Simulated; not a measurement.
# Tc of In2Au (Fm-3m) from its phonons

Aim: the phonon-mediated transition temperature of In2Au (Fm-3m) at ambient pressure, over a range of μ*. The cell shown first is a relaxed one, from steps not shown here.

Program: an electronic-structure code. Level of theory: DFT PBEsol, scalar-relativistic, plane waves, PAW, in the first sound run; inputs show where later runs differ. Results are calculated unless marked as measured.

**What experiment says.**

For AuIn2 (ingot, literature value), “Structural and electrical transport properties of superconducting Au0.7In0.3 films: A random array of superconductor-normal metal-superconductor (SNS) Josephson junctions” (2001, arxiv:cond-mat/0110281) quotes earlier work: superconducting transition temperature (upper of two reported values (0.1 and 0.2 K)) 0.2 K.

### 1. The cell after earlier relaxation steps

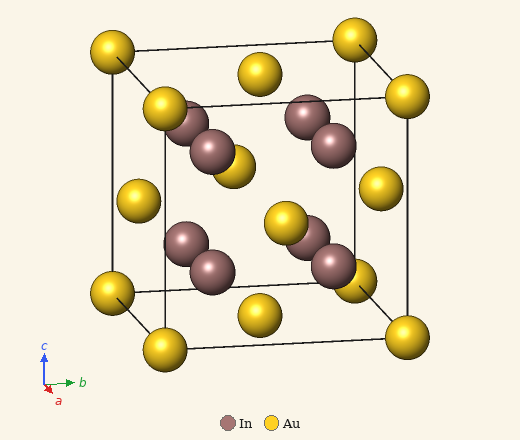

The starting structure, seen slightly off an axis (indium brown, gold yellow). This picture shows the conventional cell, with its axes. Some periodic images of atoms are drawn too.

### 2. Coupling and resistivity: finite displacements

The run that gives the couplings also evaluates McMillan's and Allen and Dynes's formulas and, where asked, the Eliashberg equations, over a range of μ*.

Contents of input.yaml:

```yaml
crystal:
  lattice:
    - [0.0, 3.2690589855, 3.2690589855]
    - [3.2690589855, 0.0, 3.2690589855]
    - [3.2690589855, 3.2690589855, 0.0]
  atoms:
    - { symbol: In, position: [0.25, 0.25, 0.25] }
    - { symbol: In, position: [0.75, 0.75, 0.75] }
    - { symbol: Au, position: [0.0, 0.0, 0.0] }
kpoints:
  mp_grid: { grid: [6, 6, 6] }
hamiltonian:
  xc: pbesol
scf:
  occupations: { method: methfessel_paxton, width: 0.2 }
output:
  eigenvalues: true
phonons:
  method: fd
  supercell: [2, 2, 2]
  temperatures: { t_max: 1000, t_step: 50 }
  qpath:
    path:
      - [[0.0, 0.0, 0.0], [0.5, 0.0, 0.5], [0.625, 0.25, 0.625]]
      - [[0.375, 0.375, 0.75], [0.0, 0.0, 0.0], [0.5, 0.5, 0.5], [0.5, 0.25, 0.75], [0.5, 0.0, 0.5]]
    npoints: 10
  electrical_resistivity:
    mesh: [8, 8, 8]
    temperatures: [20.0, 50.0, 80.0, 100.0, 150.0, 200.0, 273.0, 300.0, 400.0, 500.0, 600.0, 800.0]
  superconductivity: { mesh: [8, 8, 8], eliashberg_equations: false }
```

Launch:

```
dft run input.yaml --threads 8 --pin off --max-ram 16384MiB --backend cpu --events-out ev --progress --plain --runs-dir out
```

Numbers of over 12 decimals in the logs are rounded to 6 here.

The log of the run:

```text
Engine: dft, aarch64-unknown-linux-gnu
Pseudopotentials: kind: paw
Pseudopotential: In, paw, valence charge 13, recommended cutoff 420 eV (normal), In.paw
Pseudopotential: Au, paw, valence charge 19, recommended cutoff 420 eV (normal), Au.paw
Functional definition: PBEsol
  exchange = pbesol_x
  correlation = pbesol_c
Crystal: 24 atoms, lattice volume = 558.970 Å³
Basis set: ecut = 420 eV, 10969 PW (Γ), exchange–correlation on 128×128×128 points (8 copies of the dense FFT grid, shifted against one another)
Bands: 216, of which v1, the nominal top of the filled ones, is band 180 counted from 1 (179 counted from 0)
Symmetry: 384 space group operations
k-points: 4 of 27
Non-local potential: In, projectors of the file, l = 0: 2, l = 1: 2, l = 2: 2, l = 3: 2
Non-local potential: Au, projectors of the file, l = 0: 3, l = 1: 2, l = 2: 2, l = 3: 1
PAW form: soft (Blöchl's): semilocal exchange-correlation on the pseudo side does not see the compensation charge
PAW frozen core: In, regenerated for the run's functional, and the local potential with it (the file was generated under x = pbe(κ = 0.804, μ = 0.219515), c = pbe(β = 0.066725))
PAW frozen core: Au, regenerated for the run's functional, and the local potential with it (the file was generated under x = pbe(κ = 0.804, μ = 0.219515), c = pbe(β = 0.066725))
PAW one-centre angular grid: In, 590 points (default); XC on 64 Gauss nodes
PAW one-centre angular grid: Au, 590 points (default); XC on 64 Gauss nodes
Initial density: handed on by an earlier stage of this run
Initial wavefunctions: those handed on with the density
Functional: x = pbesol(κ = 0.804, μ = 0.123457), c = pbesol(β = 0.046)
SCF iter   1: F=—  HF=-192469.468503 eV  |F-HF|=—  |Δ(HF+E_count)|=         —  Δρ=7.31e-8  dr2=1.89e-11  ethr=1.00e-12  ⟨swp⟩=3.0  Hψ=2179  notcnv=0  defer=6
preconditioner: auto → LDOS  [metal: Δε(μ)=0.053 eV  Ē_g=13.635 eV  σ=0.200 eV  W_gap=0.22  n_scr=168 (ndim 8)  ℏωp=27.0 eV  f_vac=0.044  D(μ)=15.32/eV (n_scr^D=112)  β→1.0]
SCF iter   2: F=-192469.468503 eV  HF=-192469.468503 eV  |F-HF|=5.82e-11  |Δ(HF+E_count)|=    0.00e0  S|Δr|=    0.00e0  Δρ=3.46e-8  dr2=5.00e-12  ethr=1.00e-12  ⟨swp⟩=7.8  Hψ=2926  notcnv=0
SCF 1 converged in 2 iterations: F = -192469.468503 eV  dr2 = 5.00e-12
  greatest PAW one-centre occupation: 1.001 electrons in one spin orbital (limit 2), on the Au atom at site 23 (counted from 0), in its partial waves of l = 0
phonons: the bands overlap, so this run is a metal and interpolates without the dipole-dipole term. If the crystal is really an insulator or semiconductor, its LO-TO splitting is missing
Symmetry: 8 space group operations
k-points: 6 of 27 (time reversal used)
iter 1 solved again at ethr=8.10e-8 eV; its pass at ethr=3.10e-3 eV (dr2=2.92e-4 eV) is discarded
SCF iter   1: F=—  HF=-192469.467928 eV  |F-HF|=—  |Δ(HF+E_count)|=         —  Δρ=9.49e-5  dr2=6.24e-5  ethr=8.10e-8  ⟨swp⟩=2.2  Hψ=4630  notcnv=0  defer=6
preconditioner: auto → LDOS  [metal: Δε(μ)=0.053 eV  Ē_g=13.636 eV  σ=0.200 eV  W_gap=0.22  n_scr=168 (ndim 8)  ℏωp=27.0 eV  f_vac=0.044  D(μ)=15.32/eV (n_scr^D=112)  β→1.0]
SCF iter   2: F=—  HF=-192469.467937 eV  |F-HF|=—  |Δ(HF+E_count)|=   9.16e-6  S|Δr|=    0.00e0  Δρ=7.11e-5  dr2=4.59e-5  ethr=1.73e-8  ⟨swp⟩=2.3  Hψ=2135  notcnv=0  defer=6
SCF iter   3: F=—  HF=-192469.467911 eV  |F-HF|=—  |Δ(HF+E_count)|=   2.63e-5  S|Δr|=    0.00e0  Δρ=6.73e-6  dr2=3.27e-7  ethr=1.28e-8  ⟨swp⟩=2.0  Hψ=2177  notcnv=0  defer=6
SCF iter   4: F=—  HF=-192469.468484 eV  |F-HF|=—  |Δ(HF+E_count)|=   5.74e-4  S|Δr|=    0.00e0  Δρ=2.28e-6  dr2=5.48e-8  ethr=9.08e-11  ⟨swp⟩=2.0  Hψ=2051  notcnv=0  defer=6
SCF iter   5: F=—  HF=-192469.468484 eV  |F-HF|=—  |Δ(HF+E_count)|=   1.19e-8  S|Δr|=    0.00e0  Δρ=7.08e-7  dr2=8.19e-9  ethr=1.52e-11  ⟨swp⟩=2.0  Hψ=2033  notcnv=0  defer=6
SCF iter   6: F=—  HF=-192469.468484 eV  |F-HF|=—  |Δ(HF+E_count)|=   1.19e-9  S|Δr|=    0.00e0  Δρ=2.31e-7  dr2=5.48e-10  ethr=2.28e-12  ⟨swp⟩=2.0  Hψ=1513  notcnv=0  defer=6
SCF iter   7: F=—  HF=-192469.468484 eV  |F-HF|=—  |Δ(HF+E_count)|=  2.91e-11  S|Δr|=    0.00e0  Δρ=9.03e-8  dr2=5.93e-11  ethr=1.00e-12  ⟨swp⟩=1.0  Hψ=1145  notcnv=0  defer=6
[...]
SCF 2 converged in 8 iterations: F = -192469.468484 eV  dr2 = 2.77e-12
  greatest PAW one-centre occupation: 1.001 electrons in one spin orbital (limit 2), on the Au atom at site 14 (counted from 0), in its partial waves of l = 0
Symmetry: 4 space group operations
k-points: 8 of 27 (time reversal used)
[...]
preconditioner: auto → LDOS  [metal: Δε(μ)=0.052 eV  Ē_g=13.636 eV  σ=0.200 eV  W_gap=0.21  n_scr=168 (ndim 8)  ℏωp=27.0 eV  f_vac=0.044  D(μ)=15.32/eV (n_scr^D=112)  β→1.0]
[...]
SCF iter   7: F=—  HF=-192469.468487 eV  |F-HF|=—  |Δ(HF+E_count)|=    0.00e0  S|Δr|=    0.00e0  Δρ=6.39e-8  dr2=3.47e-11  ethr=1.00e-12  ⟨swp⟩=1.0  Hψ=1526  notcnv=0  defer=8
SCF iter   8: F=-192469.468487 eV  HF=-192469.468487 eV  |F-HF|=0.00e0  |Δ(HF+E_count)|=  2.91e-11  S|Δr|=    0.00e0  Δρ=1.20e-8  dr2=1.00e-12  ethr=1.00e-12  ⟨swp⟩=4.5  Hψ=7317  notcnv=0
SCF 3 converged in 8 iterations: F = -192469.468487 eV  dr2 = 1.00e-12
Crystal: 3 atoms, lattice volume = 69.871 Å³
Basis set: ecut = 420 eV, 1363 PW (Γ), exchange–correlation on 64×64×64 points (8 copies of the dense FFT grid, shifted against one another)
Bands: 27, of which v1, the nominal top of the filled ones, is band 23 counted from 1 (22 counted from 0)
Symmetry: 48 space group operations
k-points: 16 of 216
Initial density: superposition of atomic densities (neutral atoms: chi_scale 0, normalization atom), corrected by the library's trained network
Initial wavefunctions: pseudopotential atomic-orbital guess
SCF iter   1: F=—  HF=-24058.684570 eV  |F-HF|=—  |Δ(HF+E_count)|=         —  Δρ=4.01e-3  dr2=7.78e-3  ethr=1.77e-3  ⟨swp⟩=5.3  Hψ=1659  notcnv=0
preconditioner: auto → LDOS  [metal: Δε(μ)=0.060 eV  Ē_g=13.723 eV  σ=0.200 eV  W_gap=0.24  n_scr=14 (ndim 8)  ℏωp=27.0 eV  f_vac=0.047  D(μ)=1.92/eV (n_scr^D=14)  β→1.0]
SCF iter   2: F=—  HF=-24058.685258 eV  |F-HF|=—  |Δ(HF+E_count)|=   6.88e-4  S|Δr|=    0.00e0  Δρ=2.65e-3  dr2=3.91e-3  ethr=1.73e-5  ⟨swp⟩=2.0  Hψ=853  notcnv=0
SCF iter   3: F=—  HF=-24058.683572 eV  |F-HF|=—  |Δ(HF+E_count)|=   1.69e-3  S|Δr|=    0.00e0  Δρ=4.17e-4  dr2=1.09e-4  ethr=8.69e-6  ⟨swp⟩=2.0  Hψ=714  notcnv=0
SCF iter   4: F=—  HF=-24058.683563 eV  |F-HF|=—  |Δ(HF+E_count)|=   8.50e-6  S|Δr|=    0.00e0  Δρ=7.55e-5  dr2=3.70e-6  ethr=2.43e-7  ⟨swp⟩=3.0  Hψ=772  notcnv=0
[...]
273.00      9.3063e0              no      9.3063e0      9.3063e0      9.3063e0        9.4472e0          1.0098e1
    300.00      1.0238e1              no      1.0238e1      1.0238e1      1.0238e1        1.0392e1          1.1111e1
    400.00      1.3644e1              no      1.3644e1      1.3644e1      1.3644e1        1.3845e1          1.4820e1
    500.00      1.7011e1              no      1.7011e1      1.7011e1      1.7011e1        1.7261e1          1.8491e1
    600.00      2.0363e1              no      2.0363e1      2.0363e1      2.0363e1        2.0660e1          2.2144e1
    800.00      2.7058e1              no      2.7058e1      2.7058e1      2.7058e1        2.7449e1          2.9439e1
  mean free path at 20 K (of a tensor a third of its trace): 1355 nm by what each carries, 1026 by the Fermi surface alone
  Hall coefficient in a weak field at 20 K (a third of the trace): 3.269e-10 m³/C (how far it moves between the two finest meshes is not known); by each state's relaxation time: 3.466e-10 m³/C; by a constant relaxation time: 2.275e-11 m³/C
  mean free path at 50 K (of a tensor a third of its trace): 147 nm by what each carries, 123 by the Fermi surface alone
  Hall coefficient in a weak field at 50 K (a third of the trace): 1.763e-10 m³/C (how far it moves between the two finest meshes is not known); by each state's relaxation time: 1.637e-10 m³/C; by a constant relaxation time: 2.185e-11 m³/C
  mean free path at 80 K (of a tensor a third of its trace): 66.5 nm by what each carries, 58.0 by the Fermi surface alone
  Hall coefficient in a weak field at 80 K (a third of the trace): 1.297e-10 m³/C (how far it moves between the two finest meshes is not known); by each state's relaxation time: 1.155e-10 m³/C; by a constant relaxation time: 2.152e-11 m³/C
  mean free path at 100 K (of a tensor a third of its trace): 48.9 nm by what each carries, 43.1 by the Fermi surface alone
  Hall coefficient in a weak field at 100 K (a third of the trace): 1.177e-10 m³/C (how far it moves between the two finest meshes is not known); by each state's relaxation time: 1.034e-10 m³/C; by a constant relaxation time: 2.150e-11 m³/C
  mean free path at 150 K (of a tensor a third of its trace): 30.0 nm by what each carries, 26.6 by the Fermi surface alone
  Hall coefficient in a weak field at 150 K (a third of the trace): 1.060e-10 m³/C (how far it moves between the two finest meshes is not known); by each state's relaxation time: 9.172e-11 m³/C; by a constant relaxation time: 2.165e-11 m³/C
  mean free path at 200 K (of a tensor a third of its trace): 21.9 nm by what each carries, 19.5 by the Fermi surface alone
  Hall coefficient in a weak field at 200 K (a third of the trace): 1.016e-10 m³/C (how far it moves between the two finest meshes is not known); by each state's relaxation time: 8.743e-11 m³/C; by a constant relaxation time: 2.191e-11 m³/C
  mean free path at 273 K (of a tensor a third of its trace): 15.9 nm by what each carries, 14.1 by the Fermi surface alone
  Hall coefficient in a weak field at 273 K (a third of the trace): 9.840e-11 m³/C (how far it moves between the two finest meshes is not known); by each state's relaxation time: 8.428e-11 m³/C; by a constant relaxation time: 2.249e-11 m³/C
  mean free path at 300 K (of a tensor a third of its trace): 14.4 nm by what each carries, 12.8 by the Fermi surface alone
  Hall coefficient in a weak field at 300 K (a third of the trace): 9.760e-11 m³/C (how far it moves between the two finest meshes is not known); by each state's relaxation time: 8.351e-11 m³/C; by a constant relaxation time: 2.277e-11 m³/C
  mean free path at 400 K (of a tensor a third of its trace): 10.8 nm by what each carries, 9.64 by the Fermi surface alone
  Hall coefficient in a weak field at 400 K (a third of the trace): 9.567e-11 m³/C (how far it moves between the two finest meshes is not known); by each state's relaxation time: 8.168e-11 m³/C; by a constant relaxation time: 2.409e-11 m³/C
  mean free path at 500 K (of a tensor a third of its trace): 8.69 nm by what each carries, 7.73 by the Fermi surface alone
  Hall coefficient in a weak field at 500 K (a third of the trace): 9.485e-11 m³/C (how far it moves between the two finest meshes is not known); by each state's relaxation time: 8.100e-11 m³/C; by a constant relaxation time: 2.580e-11 m³/C
  mean free path at 600 K (of a tensor a third of its trace): 7.26 nm by what each carries, 6.46 by the Fermi surface alone
  Hall coefficient in a weak field at 600 K (a third of the trace): 9.494e-11 m³/C (how far it moves between the two finest meshes is not known); by each state's relaxation time: 8.124e-11 m³/C; by a constant relaxation time: 2.781e-11 m³/C
  mean free path at 800 K (of a tensor a third of its trace): 5.46 nm by what each carries, 4.86 by the Fermi surface alone
  Hall coefficient in a weak field at 800 K (a third of the trace): 9.652e-11 m³/C (how far it moves between the two finest meshes is not known); by each state's relaxation time: 8.319e-11 m³/C; by a constant relaxation time: 3.240e-11 m³/C
  the resistivity times a path that all electrons share, by the Fermi surface of the deck's mesh alone (a third of the trace): 1.315e-15 Ω·m²
  not converged in the mesh (λ; λ_tr; the resistivity at 20 K by 14.13 %; the resistivity at 50 K by 30.21 %; the resistivity at 80 K by 37.83 %; the resistivity at 100 K by 40.05 %; the resistivity at 150 K by 42.60 %; the resistivity at 200 K by 44.10 %; the resistivity at 273 K by 46.47 %; the resistivity at 300 K by 47.21 %; the resistivity at 400 K by 50.35 %; the resistivity at 500 K by 53.75 %; the resistivity [...]
  vibrations of 8 cells: unjudged by the run; compare a larger repeat
  the changes of the potential over all sites missed a rigid shift's by 0.00 % (the site terms' by 0.04 %)
  at the force constants' own smearing the fine mesh and the k-points of their solves give squared frequencies that differ by 8.8 % of the larger at the most, at (0, 0, -0.5)
--- Superconductivity: potentials and phonons of a 2×2×2 supercell ---
  pairing by harmonic phonons, in the closed forms alone; spin fluctuations are left out, and so is spin–orbit coupling
           mesh         λ    ħω_log (meV)  μ* declared at (meV)
          8×8×8    0.4038           8.126               10.564
          4×4×4    0.3334           9.128               11.335
  λ by the species' shares of the modes' patterns: In 0.2416, Au 0.1623
  transition temperature on the deck's mesh (K), isotropic and anisotropic, restricted to the Fermi surface (FSR) and over the full bandwidth (FBW), and the last with the density of states resolved in a narrower window:
        μ*   McMillan   Allen–Dynes      iso. FSR      iso. FBW    aniso. FSR    aniso. FBW  narrow window
      0.08      0.643         0.655             -             -             -             -              -
      0.10      0.418         0.425             -             -             -             -              -
      0.12      0.249         0.253             -             -             -             -              -
      0.13      0.185         0.188             -             -             -             -              -
      0.14      0.133         0.135             -             -             -             -              -
      0.16      0.061         0.062             -             -             -             -              -
      0.20      0.006         0.006             -             -             -             -              -
  not judged without the Eliashberg equations: between neighbouring meshes, the two finest first, λ moves by 17.44 %
  vibrations of 8 cells: unjudged by the run; compare a larger repeat
  the changes of the potential over all sites missed a rigid shift's by 0.00 % (the site terms' by 0.04 %)
  at the force constants' own smearing the fine mesh and the k-points of their solves give squared frequencies that differ by 8.8 % of the larger at the most, at (0, 0, -0.5)
[key lines of the parts left out:]
SCF converged after 2 iterations
Free energy (F): -192469.468503 eV
Fermi energy:    12.479691 eV
```

The job ended after 57 s (8 threads of Arm Neoverse V2, shared host; peak memory 4.2 GiB).

This step gave:

| Item | Value |
| --- | --- |
| volume per atom | 23.29 Å³ |
| metallic on mesh | yes |
| gap on the k-mesh | 0 eV |
| zero point energy | 0.05320 eV/cell |
| share of imaginary modes in the plain interpolation between solved wavevectors | 0 |
| highest frequency, solved or plainly interpolated | 150.9 cm⁻¹ |
| Debye temperature (second moment) | 191 K |
| resistivity at 300 K | 10.24 μΩ cm |
| coupling constant λ | 0.4038 |
| density of states at the Fermi level | 0.5293 states/eV a spin and cell |
| log mean phonon energy ħω_log | 8.126 meV |
| transport coupling constant λ_tr | 0.3666, 0.3666, 0.3666 (xx, yy, zz) |
| Drude plasma energy | 6.429, 6.429, 6.429 eV (xx, yy, zz) |
| resistivity times mean free path | 13.15, 13.15, 13.15 × 10⁻¹⁶ Ω m² (xx, yy, zz) |
| second-moment phonon energy ħω₂ | 10.56 meV |

Transition temperatures:

| μ* | McMillan Tc (K) | Allen–Dynes Tc (K) |
| --- | --- | --- |
| 0.08 | 0.643 | 0.655 |
| 0.1 | 0.418 | 0.425 |
| 0.12 | 0.249 | 0.253 |
| 0.13 | 0.185 | 0.188 |
| 0.14 | 0.133 | 0.135 |
| 0.16 | 0.0607 | 0.0615 |
| 0.2 | 0.0059 | 0.00597 |

[end of part 1 of 3]

[Logs are printed without paths, hosts, clocks, repeated set-up lines and the standing remarks that a program may print on its own settings, such as how far it seeks lower states.]

[Hosts, paths, dates, database ids (printed as entryN), source tags and the programs' standing remarks are cut or masked in the printed files.]
